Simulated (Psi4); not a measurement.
# B3LYP/6-31G(d) (spherical functions) run of C4H6 (methylenecyclopropane)

What is the vertical ionisation energy of C4H6 (methylenecyclopropane) at B3LYP/6-31G* (spherical functions)? 

The calculation is run with Psi4 1.11.

1 further run of the same task is left out (set aside as unsound or not needed).

**What was measured.**

From NIST CCCBDB, for the gas: dipole moment 0.4 D.

The runs below are set against these values where they give the same quantity.

## 1. The molecule

C4H6: 10 atoms, total charge 0, spin state singlet. As SMILES, `C=C1CC1`. Geometry: relaxed at PBE0-D4/def2-TZVP.

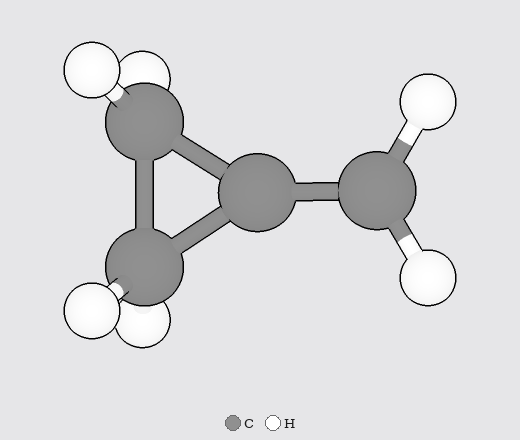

Viewed from a chosen angle; carbon grey, hydrogen white.

## 2. A single-point energy at B3LYP/6-31G(d) (spherical functions)

Contents of c4h6.inp:

```
memory 2200 MB

molecule mol {
  C     -1.246550     0.749310    -0.827290
  C     -0.267200     0.160900    -0.177320
  C      0.559730    -1.024530     0.014480
  C      0.756050     0.233700     0.858730
  H     -1.784520     0.237140    -1.617880
  H     -1.546990     1.765000    -0.593050
  H      0.122140    -1.892780     0.496620
  H      1.316520    -1.257730    -0.727620
  H      1.642590     0.831980     0.674530
  H      0.448240     0.197000     1.898790
  symmetry c1
  no_reorient
  no_com
}

set {
  puream               true
  e_convergence        1e-09
  d_convergence        1e-08
  scf_type             pk
  dft_radial_points    99
  dft_spherical_points 590
}

result, w = energy('b3lyp/6-31G*', return_wfn=True)
oeprop(w, 'MULLIKEN_CHARGES', 'MAYER_INDICES', 'QUADRUPOLE', title='B3LYP')
print_variables()
```

Launch:

```
psi4 c4h6.inp c4h6.out -n 1
```

c4h6.out:

```text
[...]
  Running in c1 symmetry.
[...]
  Nuclear repulsion =  109.841328026257159
[...]
  Multiplicity = 1
[...]
  Nalpha       = 15
  Nbeta        = 15
[...]
    Number of basis functions: 68
[...]
   @RKS iter   1:  -155.66637178558642   -1.09261e-01   1.04392e-02 ADIIS/DIIS
[...]
   @RKS iter  10:  -155.95920758609483   -1.79057e-12   1.48397e-09 DIIS
[...]
    Orbital Energies [Eh]
    ---------------------
    Doubly Occupied:
       1A    -10.188205     2A    -10.182210     3A    -10.182095
       4A    -10.169015     5A     -0.862955     6A     -0.712643
       7A     -0.606059     8A     -0.530712     9A     -0.476620
      10A     -0.462389    11A     -0.428933    12A     -0.369979
      13A     -0.304367    14A     -0.287277    15A     -0.252371
[...]
  @RKS Final Energy:  -155.95920758609483
   => Energetics <=
    Nuclear Repulsion Energy =            109.8413280262571590
    One-Electron Energy =                -425.6247897335653647
    Two-Electron Energy =                 179.2155466514445266
    DFT Exchange-Correlation Energy =     -19.3912925302311301
    Empirical Dispersion Energy =           0.0000000000000000
    VV10 Nonlocal Energy =                  0.0000000000000000
    Total Energy =                       -155.9592075860948341
[...]
 Multipole Moments:
 ------------------------------------------------------------------------------------
     Multipole            Electronic (a.u.)      Nuclear  (a.u.)        Total (a.u.)
 ------------------------------------------------------------------------------------
 L = 1.  Multiply by 2.5417464519 to convert [e a0] to [Debye]
 Dipole X            :          1.9921316           -1.8705265            0.1216051
 Dipole Y            :         -1.2010988            1.1279586           -0.0731402
 Dipole Z            :          1.3223434           -1.2415690            0.0807744
 Magnitude           :                                                    0.1632844
 L = 2.  Multiply by 1.3450342976 to convert [e a0^2] to [Debye ang]
 Quadrupole XX       :       -108.5783313           90.2979663          -18.2803650
 Quadrupole XY       :         42.2204905          -42.2407720           -0.0202815
[...]
  Mulliken Charges: (a.u.)
   Center  Symbol    Alpha    Beta     Spin     Total
       1     C     3.21427  3.21427  0.00000 -0.42855
       2     C     2.88834  2.88834  0.00000  0.22332
       3     C     3.17950  3.17950  0.00000 -0.35901
       4     C     3.17952  3.17952  0.00000 -0.35904
       5     H     0.43109  0.43109  0.00000  0.13781
       6     H     0.43109  0.43109  0.00000  0.13781
       7     H     0.41904  0.41904  0.00000  0.16191
       8     H     0.41905  0.41905  0.00000  0.16191
       9     H     0.41904  0.41904  0.00000  0.16192
      10     H     0.41904  0.41904  0.00000  0.16192
[...]
```

Wall time 18 s (1 thread of AMD EPYC 7R43 (Zen 3), shared host); peak memory 1.3 GiB.

## 3. The doublet cation: energy and gradient at UB3LYP/6-31G(d) (spherical functions)

Contents of job.dat:

```
memory 2200 MB

molecule {
  1 2
  C
  C 1 1.314463
  C 2 1.458028 1 148.38186
  C 2 1.457992 1 148.42113 3 -179.97703
  H 1 1.084787 2 121.23259 4 -179.99495
  H 1 1.084785 5 117.52188 2 -179.99236
  H 3 1.085266 2 118.69947 1 -73.37819
  H 3 1.085277 7 114.39593 2 -148.15507
  H 4 1.085275 2 118.69993 1 -73.4053
  H 4 1.085274 9 114.39247 2 -148.15121
  symmetry c1
  no_reorient
  no_com
}

set {
  basis                6-31G*
  reference            uks
  puream               true
  e_convergence        1e-09
  d_convergence        1e-08
  scf_type             pk
  dft_radial_points    99
  dft_spherical_points 590
  maxiter              100
}

gradient('b3lyp')
```

Launch:

```
psi4 job.dat job.out -n 1
```

job.out, cut to the lines that bear on the results:

```text
[...]
  Running in c1 symmetry.
[...]
  Nuclear repulsion =  109.841319143534520
[...]
  Multiplicity = 2
[...]
  Nalpha       = 15
  Nbeta        = 14
[...]
    Number of basis functions: 68
[...]
   @UKS iter   1:  -155.45490530872650    1.02205e-01   7.85693e-03 DIIS/ADIIS
[...]
   @UKS iter  14:  -155.60965871751674   -2.38742e-12   6.41390e-09 DIIS
[...]
   @S^2 Observed:                7.517635081E-01
[...]
  @UKS Final Energy:  -155.60965871751674
   => Energetics <=
    Nuclear Repulsion Energy =            109.8413191435345198
    One-Electron Energy =                -417.7948010647638739
    Two-Electron Energy =                 171.4835993366493199
    DFT Exchange-Correlation Energy =     -19.1397761329367064
    Empirical Dispersion Energy =           0.0000000000000000
    VV10 Nonlocal Energy =                  0.0000000000000000
    Total Energy =                       -155.6096587175167372
[...]
 Multipole Moments:
 ------------------------------------------------------------------------------------
     Multipole            Electronic (a.u.)      Nuclear  (a.u.)        Total (a.u.)
 ------------------------------------------------------------------------------------
 L = 1.  Multiply by 2.5417464519 to convert [e a0] to [Debye]
 Dipole X            :          0.0003337           -0.0003255            0.0000082
 Dipole Y            :          0.0008283           -0.0007444            0.0000839
 Dipole Z            :         -1.2524906            0.5534917           -0.6989989
 Magnitude           :                                                    0.6989989
[...]
  -Total Gradient:
     Atom            X                  Y                   Z
    ------   -----------------  -----------------  -----------------
       1        0.000008184077    -0.000007262286     0.098648214107
       2        0.000006927608     0.000041391177    -0.116948693110
       3        0.000025116472    -0.006390252294     0.003403299323
       4       -0.000037880243     0.006359788123     0.003400051011
       5       -0.000019511094     0.003117966056     0.003354877123
       6        0.000012133347    -0.003123680442     0.003347361075
       7        0.003587826422     0.005494335172     0.001197163461
       8       -0.003591976333     0.005485414659     0.001202080408
       9       -0.003585108493    -0.005489633570     0.001193000412
      10        0.003594288095    -0.005488065738     0.001202810537
[...]
```

Wall time 43 s (1 thread of AMD EPYC 7R43 (Zen 3), shared host); peak memory 1.3 GiB.

## 4. Summary of results

Level: B3LYP/6-31G* (spherical functions).

```
                                          quantity          value
                        singlet C4H6: total energy  -155.95921 Eh
                       singlet C4H6: dipole moment         0.42 D
                         singlet C4H6: HOMO energy       -6.87 eV
                         singlet C4H6: LUMO energy        0.46 eV
                       singlet C4H6: HOMO–LUMO gap        7.33 eV
                      doublet cation: total energy  -155.60966 Eh
doublet cation: HOMO energy (highest over α and β)      -14.67 eV
 doublet cation: LUMO energy (lowest over α and β)      -12.12 eV
                              doublet cation: ⟨S²⟩          0.752
          doublet cation: largest force on an atom     6.014 eV/Å
vertical ionisation energy (to the doublet cation)       9.512 eV
```

What this shows: Removing an electron at fixed nuclei costs 9.51 eV (219 kcal/mol). −ε(HOMO) before ionisation, 6.87 eV, is 2.64 eV below this ionisation energy. At B3LYP/6-31G*: The measured dipole moment is 0.40 D (NIST CCCBDB); the computed value is 0.02 D (4 %) too high.
